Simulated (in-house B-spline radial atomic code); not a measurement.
# As²⁺: ionisation energy by several methods

How far do functionals differ on the ionisation energy of As²⁺? Each run solves As²⁺ and then the next ion ([Ar] 3d10 4s2).

The numbers are computed with in-house B-spline radial atomic code version 1 (non-relativistic, several functionals, spin-polarised, exact exchange averaged over the configuration; spherical all-electron atom at the radial basis limit), except any that are marked as measured or tabulated.

### Step 1. What is computed

```
element       : arsenic (Z = 33)
charge        : +2
electrons     : 31
configuration : [Ar] 3d10 4s2 4p1
nucleus       : point
```

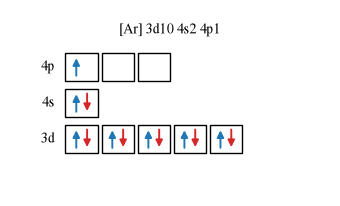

Occupation of the outer shells (arrows by Hund's rule).

Where spins are not typed, each open shell is filled with up spins first.

### Step 2. BHandHLYP, a global hybrid

Settings of the run:

```ini
Z = 33
electrons = 31.0
configuration = [Ar] 3d10 4s2 4p1
hamiltonian = nr
method = bhandhlyp
spin_polarised = True
exact_exchange = averaged over the configuration
```

The run is started by

```bash
$ python run_scf.py task.json out
```

The settings of every run stand in task.json; they run in order.

### Step 3. PBE0, a global hybrid

Settings: those of step 2 with these lines changed.

```diff
@@ -4,3 +4,3 @@
 hamiltonian = nr
-method = bhandhlyp
+method = pbe0
 spin_polarised = True
```

### Step 4. HSE06, a range-separated hybrid

Settings: those of step 3 with these lines changed.

```diff
@@ -4,3 +4,3 @@
 hamiltonian = nr
-method = pbe0
+method = hse06
 spin_polarised = True
```

### Step 5. TPSSh, a global hybrid

Settings: those of step 4 with these lines changed.

```diff
@@ -4,3 +4,3 @@
 hamiltonian = nr
-method = hse06
+method = tpssh
 spin_polarised = True
```

### Step 6. LC-ωPBE, a range-separated hybrid

Settings: those of step 5 with these lines changed.

```diff
@@ -4,3 +4,3 @@
 hamiltonian = nr
-method = tpssh
+method = lc_wpbe
 spin_polarised = True
```

**Question.** The tabulated ionisation energy is 28.349 ± 0.012 eV (measured; NIST Atomic Spectra Database). What does each method give, and which comes nearest?

The runs gave:

| method | rung | total energy (hartree) | ΔSCF (eV) | −ε highest (eV) | ΔSCF less tabulated (eV) |
| --- | --- | --- | --- | --- | --- |
| BHandHLYP | global hybrid | -2234.8142 | 28.016 | 25.643 (4p up) | -0.333 |
| PBE0 | global hybrid | -2234.5414 | 28.003 | 24.487 (4p up) | -0.346 |
| TPSSh | global hybrid | -2234.7565 | 27.929 | 23.730 (4p up) | -0.420 |
| HSE06 | range-separated hybrid | -2234.5312 | 28.047 | 24.069 (4p up) | -0.302 |
| LC-ωPBE | range-separated hybrid | -2234.5089 | 28.209 | 27.505 (4p up) | -0.140 |

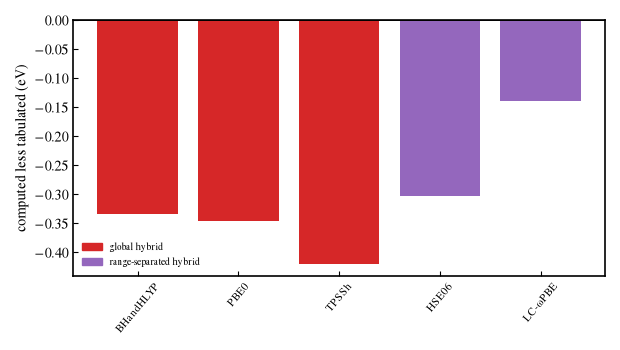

Error of each method against the tabulated value; one colour a rung.

Against the tabulated ionisation energy, 28.349 ± 0.012 eV (measured; NIST Atomic Spectra Database), the best here is LC-ωPBE (-0.140 eV) and the worst TPSSh (-0.420 eV, or 1.5 %). These runs lack relativity altogether, which can outweigh the gaps between the methods, so the nearest may be so by luck. These runs leave out relativity, which matters at this nuclear charge. Open shells are averaged (over orientations, and over spins where the run is restricted), while tables refer to the lowest levels.

**Sources of the measured values.**

NIST Atomic Spectra Database reports: ionisation energy of As²⁺ 28.349 ± 0.012 eV.

Time and hardware: 5 timed runs behind this took 0.35 to 1.2 s of wall time each (median 0.59 s), on one thread (processor not recorded).
